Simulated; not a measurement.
## LaPt$_{2}$Si$_{2}$: single-point calculation

The run: single-point calculation of LaPt$_{2}$Si$_{2}$ (P4/nmm, 10 atoms in the cell). Method and program: DFT, PBE, plane waves, PAW, no spin polarisation.

The structure derives from a Materials Project entry. Figures and captions count atoms from 1; the log counts them from 0 in places.

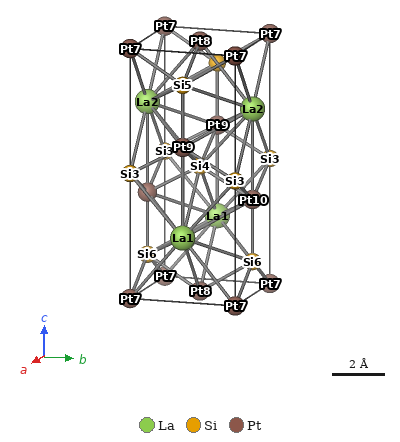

The structure (ball-and-stick view of the cell of the calculation, seen slightly off an axis; atoms are numbered from 1 in the order of the input).

## Input file
```yaml
crystal:
  lattice:
    - [4.3084383831, 0.0, 0.0]
    - [0.0, 4.3084383831, 0.0]
    - [0.0, 0.0, 9.9579478476]
  atoms:
    - { symbol: La, position: [0.0, 0.5, 0.2566834169] }
    - { symbol: La, position: [0.5, 0.0, 0.7433165831] }
    - { symbol: Si, position: [0.0, 0.0, 0.5] }
    - { symbol: Si, position: [0.5, 0.5, 0.5] }
    - { symbol: Si, position: [0.0, 0.5, 0.8676439699] }
    - { symbol: Si, position: [0.5, 0.0, 0.1323560301] }
    - { symbol: Pt, position: [0.0, 0.0, 0.0] }
    - { symbol: Pt, position: [0.5, 0.5, 0.0] }
    - { symbol: Pt, position: [0.0, 0.5, 0.6190896774] }
    - { symbol: Pt, position: [0.5, 0.0, 0.3809103226] }
basis:
  ecutwfc: 420
kpoints:
  mp_grid: { grid: [4, 4, 2] }
  band_path:
    path:
      - [[0.0, 0.0, 0.0], [0.0, 0.5, 0.0], [0.5, 0.5, 0.0], [0.0, 0.0, 0.0], [0.0, 0.0, 0.5], [0.0, 0.5, 0.5], [0.5, 0.5, 0.5], [0.0, 0.0, 0.5]]
      - [[0.0, 0.5, 0.0], [0.0, 0.5, 0.5]]
      - [[0.5, 0.5, 0.0], [0.5, 0.5, 0.5]]
    npoints: 14
hamiltonian:
  xc: pbe
scf:
  occupations: { method: fermi_dirac, width: 0.15 }
  n_extra_bands: 25
output:
  forces: true
  stress: true
  eigenvalues: true
  populations: true
  dos: { projected: true, de: 0.02, nscf_kmesh: { grid: [6, 6, 3] } }
  bader: true
  write_density: true
  write_potential: true
  elf: true
  volumetric_format: npy
```

Launched with:
```bash
dft run input.yaml --threads 1 --pin off --max-ram 2560MiB --backend cpu --events-out ev --progress --plain --runs-dir out
```

## Output
```
La: projections on atomic orbitals take those of the free atom [Kr 4d10] 4f0 5s2 5p6 5d1 6s2, of charge +0.00 (hamiltonian.pseudopotentials.projection_atoms); the dataset's partial waves leave at most 1.9e-5 of an orbital's norm unspanned inside its sphere
scf.n_extra_bands = 25 over 55 filled bands (N_el = 110.0): the run solves 80 bands
Engine: dft, x86_64-unknown-linux-gnu
Pseudopotentials: kind: paw
Pseudopotential: La, paw, valence charge 11, recommended cutoff 420 eV (normal), La.paw
Pseudopotential: Si, paw, valence charge 4, recommended cutoff 420 eV (normal), Si.paw
Pseudopotential: Pt, paw, valence charge 18, recommended cutoff 420 eV (normal), Pt.paw
Functional definition: PBE
  parameter kappa = 0.804
  parameter beta = 0.06672455060314922
  exchange = pbe_x(kappa = kappa, mu = beta*pi^2/3)
  correlation = pbe_c(beta = beta)
Crystal: 10 atoms, lattice volume = 184.846 Å³
Basis set: ecut = 420 eV, 3577 PW (Γ), exchange–correlation on 60×60×144 points (8 copies of the dense FFT grid, shifted against one another)
Bands: 80, of which v1, the nominal top of the filled ones, is band 55 counted from 1 (54 counted from 0)
Symmetry: 16 space group operations
Space group: P4/nmm (ITA 129), of the structure as read, at distance tolerance 5.7e-5 Å
k-points: 12 of 32
Non-local potential: La, projectors of the file, l = 0: 3, l = 1: 2, l = 2: 2, l = 3: 3
Non-local potential: Si, projectors of the file, l = 0: 2, l = 1: 2, l = 2: 2
Non-local potential: Pt, projectors of the file, l = 0: 3, l = 1: 2, l = 2: 2, l = 3: 1
PAW form: soft (Blöchl's): semilocal exchange-correlation on the pseudo side does not see the compensation charge
PAW one-centre angular grid: La, 590 points (default); XC on 64 Gauss nodes
PAW one-centre angular grid: Si, 110 points (default); XC on 64 Gauss nodes
PAW one-centre angular grid: Pt, 590 points (default); XC on 64 Gauss nodes
Initial density: superposition of atomic densities (neutral atoms: chi_scale 0, normalization atom), corrected by the library's trained network
Initial wavefunctions: pseudopotential atomic-orbital guess
Functional: x = pbe(κ = 0.804, μ = 0.2195149727645171), c = pbe(β = 0.06672455060314922)
SCF iter   1: F=—  HF=-65146.855436 eV  |F-HF|=—  |Δ(HF+E_count)|=         —  Δρ=5.36e-3  dr2=1.71e-1  ethr=1.77e-3  ⟨swp⟩=5.2  Hψ=3584  notcnv=0  defer=2
preconditioner: auto → Kerker (q_TF=auto, 2.502 Å⁻¹)  [metal: Δε(μ)=0.049 eV  Ē_g=8.791 eV  σ=0.150 eV  W_gap=0.08  n_scr=54 (ndim 8)  ℏωp=23.5 eV  f_vac=0.000  D(μ)=4.07/eV (n_scr^D=26)]
SCF iter   2: F=—  HF=-65146.849566 eV  |F-HF|=—  |Δ(HF+E_count)|=   5.87e-3  Δρ=2.82e-3  dr2=7.74e-2  ethr=1.55e-4  ⟨swp⟩=1.4  Hψ=1189  notcnv=0
SCF iter   3: F=—  HF=-65146.844397 eV  |F-HF|=—  |Δ(HF+E_count)|=   5.17e-3  Δρ=5.97e-4  dr2=5.96e-3  ethr=7.04e-5  ⟨swp⟩=1.2  Hψ=963  notcnv=0
SCF iter   4: F=—  HF=-65146.843670 eV  |F-HF|=—  |Δ(HF+E_count)|=   7.26e-4  Δρ=2.09e-4  dr2=4.09e-4  ethr=5.41e-6  ⟨swp⟩=2.0  Hψ=1242  notcnv=0
SCF iter   5: F=—  HF=-65146.843640 eV  |F-HF|=—  |Δ(HF+E_count)|=   3.02e-5  Δρ=6.67e-5  dr2=1.41e-5  ethr=3.72e-7  ⟨swp⟩=2.0  Hψ=1313  notcnv=0
SCF iter   6: F=—  HF=-65146.843587 eV  |F-HF|=—  |Δ(HF+E_count)|=   5.35e-5  Δρ=1.45e-5  dr2=5.30e-7  ethr=1.28e-8  ⟨swp⟩=2.5  Hψ=1401  notcnv=0
SCF iter   7: F=-65146.843587 eV  HF=-65146.843587 eV  |F-HF|=6.30e-9  |Δ(HF+E_count)|=   3.74e-8  Δρ=3.87e-6  dr2=4.00e-8  ethr=9.09e-11  ⟨swp⟩=10.8  Hψ=6354  notcnv=0
SCF 1 converged in 7 iterations: F = -65146.843587 eV  dr2 = 4.00e-8
  greatest PAW one-centre occupation: 1.000 electrons in one spin orbital (limit 2), on the Pt atom at site 9 (counted from 0), in its partial waves of l = 0
NSCF: frozen V_eff on 129 k-points
NSCF: frozen V_eff on 20 k-points
SCF converged after 7 iterations
Free energy (F): -65146.843587 eV
Harris-Foulkes:  -65146.843587 eV  (|F-HF|=6.30e-9)
Internal energy: -65146.512210 eV  (E = F + TS)
E sigma→0 (E₀):  -65146.677898 eV
Entropy (-TS):   -0.331376 eV (-33.138 meV/atom)
Fermi energy:    15.251238 eV
--- Per-component energies (eV) ---
  E_band       = -970.930409
  E_kinetic    = 3107.272401
  E_local      = -10001.449702  (includes V_loc(G=0)·N_el)
  E_nonlocal   = 1081.339650
  E_hartree    = 3919.742963
  E_xc         = -1555.908930
  E_vxc        = -1706.145222  (∫ρ·V_xc dr)
  E_paw        = -50698.394987  (= ΣΔE_a)
  E_vpaw       = -1291.434553  (= ΣTr[D̂ρ^β])
  E_aug_tail   = 0.000794  (compensation charges beyond the density's cutoff)
  E_ewald      = -10999.114397
  E_smearing   = -0.331376  (= −TS)
  E_closure    = -0.000000  (closes the sum)
  Σ components = -65146.843587   (vs F -65146.843587, Δ=0.00e0)
--- Forces (eV/Å), atoms counted from 1 ---
  atom   1  La    -0.00000000     0.00000000    -0.00023837
  atom   2  La     0.00000000     0.00000000     0.00023837
  atom   3  Si     0.00000000     0.00000000     0.00000000
  atom   4  Si    -0.00000000     0.00000000    -0.00000000
  atom   5  Si     0.00000000     0.00000000     0.00047514
  atom   6  Si    -0.00000000     0.00000000    -0.00047514
  atom   7  Pt    -0.00000000     0.00000000    -0.00000000
  atom   8  Pt     0.00000000     0.00000000     0.00000000
  atom   9  Pt     0.00000000    -0.00000000     0.00049582
  atom  10  Pt     0.00000000     0.00000000    -0.00049582
  max |Σ_I F_I| component: 5.05e-28 eV/Å
--- Stress (GPa, compression-positive) ---
       -0.004252       0.000000       0.000000
        0.000000      -0.004252      -0.000000
        0.000000      -0.000000      -0.001950
  P = ⅓ Tr σ = -0.0035 GPa (-0.035 kbar)
--- Band table (eV; the first three rows and the last of 12) ---
  k-point 0: bands = ["-83.7266", "-83.7265", "-83.5066", "-83.5013", "-37.9513", "-37.9489", "-37.9489", "-37.9480", "-37.9464", "-37.9464", "-37.7963", "-37.7963", "-37.7166", "-37.7166", "-37.6895", "-37.6736", "-16.9404", "-16.9377", "-1.0330", "-0.8697", "-0.6267", "-0.6267", "-0.6243", "-0.6243", "4.2186", "5.4315", "6.4096", "7.7833", "9.1346", "9.4226", "9.5520", "9.5520", "9.9723", "9.9922", "10.0895", "10.1471", "10.1471", "11.0275", "11.4392", "11.4392", "11.4816", "11.7055", "11.8121", "11.8265", "11.8265", "12.7914", "12.9767", "13.1378", "14.0649", "14.0649", "14.1904", "14.4494", "14.4494", "15.6902", "15.9850", "16.2459", "16.8081", "16.8081", "17.1787", "17.1787", "17.2837", "17.3627", "17.4107", "17.6074", "17.6882", "17.6948", "17.6948", "17.7772", "17.7979", "18.0353", "18.0353", "18.0792", "18.0792", "18.1520", "18.8136", "18.8136", "18.9198", "19.0300", "19.1060", "19.4754"]
  k-point 1: bands = ["-83.7266", "-83.7266", "-83.5066", "-83.5013", "-37.9513", "-37.9489", "-37.9489", "-37.9479", "-37.9464", "-37.9464", "-37.7963", "-37.7963", "-37.7166", "-37.7166", "-37.6895", "-37.6736", "-16.9390", "-16.9390", "-0.9751", "-0.9338", "-0.6292", "-0.6292", "-0.6217", "-0.6217", "4.4743", "5.0099", "6.5790", "7.7874", "8.9746", "9.4961", "9.4961", "9.7084", "9.8643", "9.9575", "10.0908", "10.2649", "10.2649", "11.0219", "11.2829", "11.2829", "11.7106", "11.7984", "11.8308", "11.8831", "11.9793", "11.9793", "12.9763", "13.9714", "13.9714", "14.1904", "14.3177", "14.3177", "14.6926", "15.5750", "15.6714", "16.0751", "16.1981", "17.1218", "17.2635", "17.2635", "17.3234", "17.3412", "17.3412", "17.3984", "17.3984", "17.6826", "17.7847", "17.7998", "17.8172", "17.9518", "17.9518", "18.0502", "18.5025", "18.5025", "18.8463", "18.8463", "18.9101", "19.1177", "19.1744", "19.3957"]
  k-point 2: bands = ["-83.7266", "-83.7266", "-83.5058", "-83.5021", "-37.9512", "-37.9500", "-37.9485", "-37.9475", "-37.9469", "-37.9468", "-37.7851", "-37.7846", "-37.7288", "-37.7283", "-37.6871", "-37.6759", "-16.9324", "-16.9305", "-0.9662", "-0.8512", "-0.8113", "-0.8036", "-0.6160", "-0.6143", "4.7880", "5.7100", "6.6077", "7.2613", "9.4868", "9.6156", "9.6437", "10.0204", "10.0792", "10.0866", "10.1594", "10.3033", "10.5757", "10.7079", "11.2238", "11.2699", "11.3723", "11.5563", "11.7643", "11.8149", "11.8391", "12.2876", "12.4560", "12.7153", "12.8295", "13.1546", "14.2483", "14.3054", "14.6050", "15.5770", "15.9897", "15.9957", "16.4325", "17.0382", "17.1734", "17.2105", "17.3711", "17.3724", "17.4614", "17.6190", "17.6766", "17.7233", "17.7334", "17.7427", "17.9351", "17.9391", "17.9456", "18.0051", "18.2112", "18.2849", "18.3924", "18.4717", "18.7212", "19.3348", "19.4015", "19.4375"]
  k-point 11: bands = ["-83.7266", "-83.7266", "-83.5039", "-83.5039", "-37.9503", "-37.9503", "-37.9493", "-37.9493", "-37.9469", "-37.9469", "-37.8052", "-37.8052", "-37.7094", "-37.7094", "-37.6813", "-37.6813", "-16.9112", "-16.9112", "-0.8815", "-0.8815", "-0.8760", "-0.8760", "-0.8192", "-0.8192", "6.5950", "6.5950", "6.7692", "6.7692", "8.7862", "8.7862", "8.8613", "8.8613", "11.0409", "11.0409", "11.1745", "11.1745", "11.2465", "11.2465", "11.3148", "11.3148", "11.4009", "11.4009", "11.7954", "11.7954", "12.0525", "12.0525", "12.4577", "12.4577", "12.5172", "12.5172", "13.4536", "13.4536", "13.6156", "13.6156", "14.0460", "14.0460", "14.7234", "14.7234", "17.5549", "17.5549", "17.6374", "17.6374", "17.6555", "17.6555", "17.7887", "17.7887", "17.7946", "17.7946", "17.8099", "17.8099", "17.8506", "17.8506", "18.8583", "18.8583", "19.7043", "19.7043", "20.5427", "20.5427", "20.6015", "20.6015"]
--- Löwdin populations: 10 sites ---
  site symbol       q [e]
     0     La     10.9772
     1     La     10.9772
     2     Si      4.1423
     3     Si      4.1423
     4     Si      4.2482
     5     Si      4.2482
     6     Pt     17.6400
     7     Pt     17.6400
     8     Pt     17.5828
     9     Pt     17.5828
  spilling = 0.007446 (of n_electrons = 110.000000)
--- Bader charges: 10 sites ---
  site symbol  charge [e]  shift [e]
     0     La      1.5427     0.0000
     1     La      1.5427     0.0000
     2     Si      0.7437     0.0049
     3     Si      0.7437     0.0049
     4     Si      0.5779     0.0035
     5     Si      0.5778     0.0035
     6     Pt     -1.0912     0.0029
     7     Pt     -1.0912     0.0029
     8     Pt     -1.7730     0.0055
     9     Pt     -1.7730     0.0055
  estimated error of the sums over rays = 1.1e-3 e
```

## File bader_charges.tsv
```
# site	symbol	x_ang	y_ang	z_ang	partial_charge_e	electrons	volume_ang3	relative_density_drop	shared_charge_e	partial_wave_shift_e
# quadrature_error_electrons = 1.1e-3
0	La	0.0000	2.1542	2.5560	1.54265	55.45735	20.39	-	1.54265	0.00000
1	La	2.1542	0.0000	7.4019	1.54266	55.45734	20.39	-	1.54266	0.00000
2	Si	0.0000	0.0000	4.9790	0.74372	13.25628	12.42	-	0.74372	0.00490
3	Si	2.1542	2.1542	4.9790	0.74373	13.25627	12.42	-	0.74373	0.00490
4	Si	0.0000	2.1542	8.6400	0.57787	13.42213	13.49	-	0.57787	0.00352
5	Si	2.1542	0.0000	1.3180	0.57776	13.42224	13.49	-	0.57776	0.00352
6	Pt	0.0000	0.0000	0.0000	-1.09123	79.09123	22.12	-	-1.09123	0.00293
7	Pt	2.1542	2.1542	0.0000	-1.09123	79.09123	22.12	-	-1.09123	0.00293
8	Pt	0.0000	2.1542	6.1649	-1.77297	79.77297	24.00	-	-1.77297	0.00550
9	Pt	2.1542	0.0000	3.7931	-1.77297	79.77297	24.00	-	-1.77297	0.00550
```

## Summary

```json
{"quantity": "outcome", "value": "converged"}
{"quantity": "space group (tolerance 0.01 Å)", "value": "P4/nmm (129)"}
{"quantity": "electrons treated", "value": "110"}
{"quantity": "free energy", "value": "−65146.8436 eV"}
{"quantity": "Fermi energy", "value": "15.251 eV"}
{"quantity": "gap on the k-point mesh", "value": "none (metallic)"}
{"quantity": "pressure", "value": "0.00 GPa"}
{"quantity": "largest force (length of the vector)", "value": "under 0.001 eV/Å"}
{"quantity": "hardware", "value": "1 thread of Intel Xeon (Granite Rapids), 64 GiB of memory available, shared host"}
{"quantity": "wall time", "value": "1.9 min"}
{"quantity": "peak memory", "value": "1.1 GiB"}
```

## Notes

These settings are looser than, or depart from, a standard set-up, so the numbers are not reference values for this system. Results for this metal are sensitive to the k-point mesh. Spin–orbit coupling is left out, which matters for Pt.
